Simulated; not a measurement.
# The self-interstitial In_i (4-fold void) in In2O3 (R-3c) at charge +3, part 2 of 2

Aim: the structure, spin and electronic states of In_i (4-fold void) in In2O3 (R-3c) with charge +3. The model is a cell of 80 host atoms with 1 In put in.

Plane-wave PAW DFT, r2SCAN; relaxation and single points of a defect supercell at fixed charge in a uniform background.

So far: Set-up; Geometry, r2SCAN.

## Step 3: Single point on the relaxed structure

Level of this step: plane-wave PAW DFT, r2SCAN; single point of a charged defect supercell on the structure relaxed with r2SCAN; PAW set soft_1.

The relaxed structure is kept and the sampling changed to a 2×2×2 shifted mesh. This run also reports how far each state near the gap is spread.

The sampling is now a 2×2×2 shifted mesh.

The input, qp3.point/input.yaml:

```yaml
crystal:
  checkpoint: "../qp3.relax.run"
  host: checkpoint
total_charge: 3
basis:
  ecutwfc: 500
  xc_grid: 2
hamiltonian:
  xc: r2scan
  pseudopotentials: { kind: paw, paw: { folder: soft_1 } }
kpoints:
  mp_grid: { grid: [2, 2, 2], shift: [0.5, 0.5, 0.5] }
scf:
  occupations: { method: fermi_dirac, width: 0.01 }
  max_iter: 100
output:
  forces: true
  eigenvalues: true
  charged_corrections:
    epsilon: [5.22, 5.22, 4.98]
    static_epsilon: [12.14, 12.14, 15.15]
    defect_position: [0.232823, 0.310221, 0.176441]
  eigenstates: { localisation: true }
  populations: true
  band_densities: [{ bands: [v1, v1] }, { bands: [c1, c1] }]
  write_density: true
  write_potential: true
  volumetric_format: npy
checkpoint:
  read: "../qp3.relax.run"
  write: "../qp3.point.run"
  compress: false
  write_wavefunctions: false
  write_every: 100000
```

Started as:

```console
$ dft run input.yaml --threads 4 --pin off --max-ram 15073MiB --backend cpu --events-out ev --progress --plain --runs-dir out
```

Numbers of over 12 decimals in the logs are rounded to 6 here.

Log:

```text
[...]
crystal.checkpoint: the structure is that of <dir>, a `relax` run, at its step 8: its result, under r2scan at a charge of 3 e; 81 atoms read, 0 with a starting moment; crystal.structure_sha256 for this input is
[...]
Crystal: 81 atoms, lattice volume = 1020.616 Å³
Basis set: ecut = 500 eV, 25859 PW (Γ), exchange–correlation on 180×180×180 points (8 copies of the dense FFT grid, shifted against one another)
Bands: 438, of which v1, the nominal top of the filled ones, is band 357 counted from 1 (356 counted from 0)
Symmetry: 1 space group operations
[...]
k-points: 4 of 8 (time reversal used)
[...]
Stability of the state it starts from, as read at its close in the unpolarized treatment: not read negative (Ritz values of 1 − χ₀K, real part plus size of imaginary part, from 1.0 to 1.9, by its mixing steps under no symmetry)
[...]
SCF iter   6: F=-212536.585539 eV  HF=-212536.585539 eV  |F-HF|=7.16e-9  |Δ(HF+E_count)|=   1.07e-7  Δρ=1.77e-6  dr2=3.69e-8  dr2_τ=2.83e-9  ethr=1.40e-11  ⟨swp⟩=7.0  Hψ=11249  notcnv=0
SCF 1 converged in 6 iterations: F = -212536.585539 eV  dr2 = 3.69e-8
[...]
SCF converged after 6 iterations
Free energy (F): -212536.585539 eV
[...]
Internal energy: -212536.585539 eV  (E = F + TS)
E sigma→0 (E₀):  -212536.585539 eV
Fermi energy:    9.883566 eV
[...]
--- Forces (eV/Å), atoms counted from 1 ---
  atom   1  In     0.00005413     0.00079700     0.00537125
  atom   2  In     0.00041979    -0.00031050    -0.00302841
  atom   3  In     0.00009925     0.00037453    -0.00537643
  [... 1 atom left out ...]
  atom   5  O     -0.01145792    -0.01755735     0.00260777
  atom   6  O     -0.00974648     0.01775508     0.00202438
  atom   7  O      0.01989959    -0.00094083     0.00199207
  atom   8  O      0.01068040     0.01677020    -0.00255924
  atom   9  O     -0.02043309     0.00091595    -0.00199904
  atom  10  O      0.00907636    -0.01811872    -0.00149460
  [... 1 atom left out ...]
  atom  12  In    -0.00160289     0.00143848     0.00055743
  [... 11 atoms left out ...]
  atom  24  In    -0.00230793    -0.00074438    -0.00115968
  [... 56 atoms left out ...]
  atom  81  In     0.00074243    -0.00013482     0.00005567
  max |Σ_I F_I| component: 5.29e-4 eV/Å
[...]
F Makov-Payne    = n/a  (the rows are of the electrons' constant alone; dft place-levels tells what screens the charge)
[...]
--- Band table (eV) ---
[...]
[... further k-points left out ...]
--- Löwdin populations: 81 sites ---
  site symbol       q [e]
     0     In     11.7484
     1     In     11.7090
     2     In     11.7484
  [... 1 atom left out ...]
     4      O      6.7618
     5      O      6.7618
     6      O      6.7618
     7      O      6.7618
     8      O      6.7618
     9      O      6.7618
  [... 1 atom left out ...]
    11     In     11.7178
  [... 11 atoms left out ...]
    23     In     11.7178
  [... 56 atoms left out ...]
    80     In     11.7869
  spilling = 0.003625 (of n_electrons = 714.000000)
--- Band densities, each state counted as filled ---
  window                                       electrons  max residual (eV)  cut levels
  bands: [v1, v1]                               2.000000             1.8e-9           1
  bands: [c1, c1]                               2.000000             4.7e-5           0
```

The job ended after 4.1 min (4 threads of Arm Neoverse V2, shared host; peak memory 9.6 GiB; 16 min of CPU time).

Under r2SCAN at a 2×2×2 shifted mesh the largest force component on this structure is 0.02 eV/Å.

States next to the filling edge at the first k-point, on the run's own zero (eigenstates.tsv). The participation number counts the atoms that a state is spread over, of 81; bands count from 0.

```tsv
spin	band	energy (eV)	occupation	participation	largest share on	share
both	351	8.724	2.00	32.9	O15	0.07
both	352	8.753	2.00	31.9	O57	0.06
both	353	8.753	2.00	31.9	O80	0.06
both	354	8.777	2.00	41.5	O77	0.04
both	355	8.820	2.00	26.7	O15	0.09
both	356	8.820	2.00	26.7	O49	0.09
both	357	10.934	0.00	80.2	In12	0.01
both	358	12.766	0.00	78.9	In2	0.02
both	359	13.854	0.00	49.2	In81	0.05
both	360	14.089	0.00	55.7	In42	0.05
both	361	14.089	0.00	55.7	In24	0.04
```

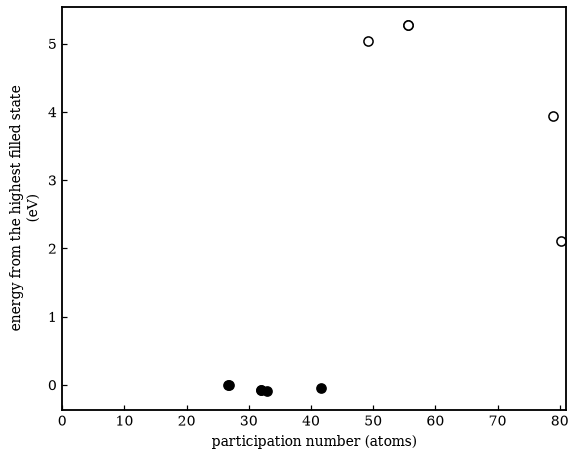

States next to the filling edge at the first k-point: energy against spread. Filled marks are occupied, open marks empty.

Under r2SCAN at the first k-point of a 2×2×2 shifted mesh, the highest filled state is spread over 27 of 81 atoms, and the lowest empty one, 2.11 eV above it, is spread over 80 of 81 atoms.

Valence electrons by atom (Löwdin), nearest atoms first, with the excess over far atoms of the same element, which can also hold differences between inequivalent host sites (the log counts sites from 0):

```tsv
atom	distance from the centre (Å)	electrons	excess
In81	0.78	11.787	0.076
O5	1.79	6.762	-0.005
O6	1.83	6.762	-0.005
O9	1.86	6.762	-0.005
In3	2.47	11.748	0.037
In24	2.61	11.718	0.007
O7	2.67	6.762	-0.005
O10	2.69	6.762	-0.005
```

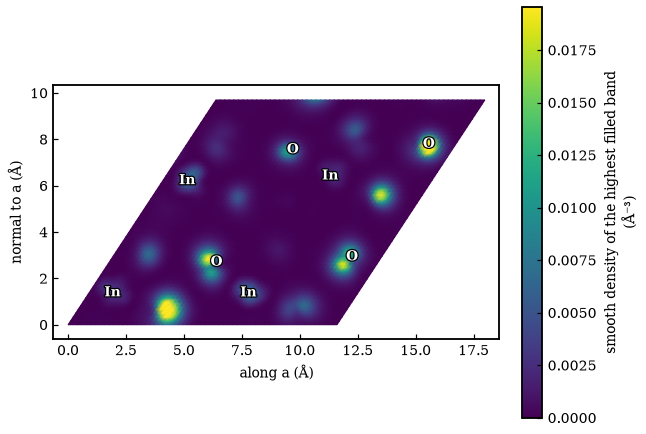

Smooth density of the highest filled band in the ac plane at fractional y = 0.310, through the centre, with atoms of In and O within 0.45 Å of it.

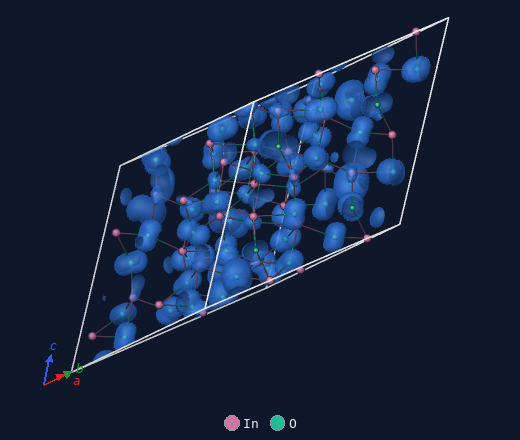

Surface of smooth density of the highest filled band = 0.0051 Å⁻³, which holds about 70 % of the integral of its size.

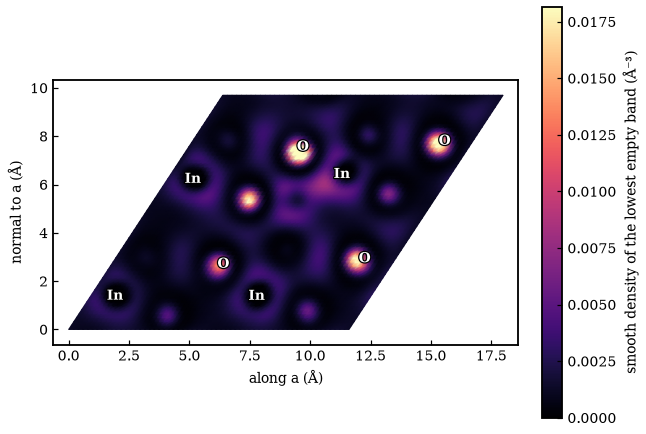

Smooth density of the lowest empty band in the ac plane at fractional y = 0.310, through the centre, with atoms of In and O within 0.45 Å of it.

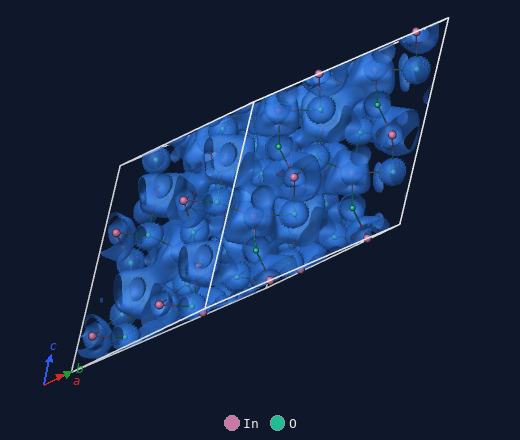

Surface of smooth density of the lowest empty band = 0.0017 Å⁻³, which holds about 70 % of the integral of its size.

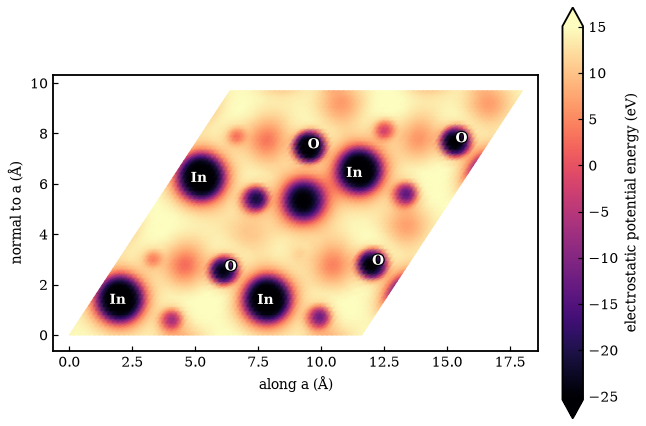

Electrostatic potential energy in the ac plane at fractional y = 0.310, through the centre, with atoms of In and O within 0.45 Å of it. With pseudopotentials it is smooth inside the atoms' cores, unlike the true potential.

## Step 4: What came out

| Item | Value |
| --- | --- |
| charge | +3 |
| total moment | none, the run has no spin polarisation |
| energy gained in the first finished relaxation of this state as set up | 12.88 eV, from the start as set up |
| largest displacement from the places given at the start | 0.79 Å |
| neighbours of In81 | O 2.16, O 2.16, O 2.16, O 2.16, O 2.16, O 2.16 Å |
| highest filled state at the first k-point | spread over 27 of 81 atoms |
| lowest empty state at the first k-point | 2.11 eV above it, spread over 80 of 81 atoms |

**Reading.** At charge +3 the cell relaxes by 12.88 eV from its start (a figure that depends in part on that start) in its first finished relaxation; after the last one (r2SCAN) atoms stand up to 0.79 Å from the places given at the start; at the first k-point the highest filled state is spread over 27 of 81 atoms and the lowest empty one lies 2.11 eV above it. The energy fell by 12.876 eV from the randomly displaced start; against the sites as typed, In81 ends farthest off, by 0.79 Å, once the mean shift is taken out. In81 ends 0.78 Å from where it was put, so the defect's name tells the start alone. What this leaves open: r2SCAN makes the gap too small and tends to spread out bound carriers; spin–orbit coupling, which can matter with heavy atoms, is left out.

[Logs are printed without paths, hosts, clocks, repeated set-up lines and the standing remarks that a program may print on its own settings, such as how far it seeks lower states.]

[Hosts, paths, dates, database ids (printed as entryN), source tags and the programs' standing remarks are cut or masked in the printed files.]

[A defect's name tells the site on which it was built; relaxed atoms can leave that site.]

[For some hosts the program warned that the k-mesh of the response run may be too coarse for force constants and the static dielectric constant; such warnings are not shown here.]
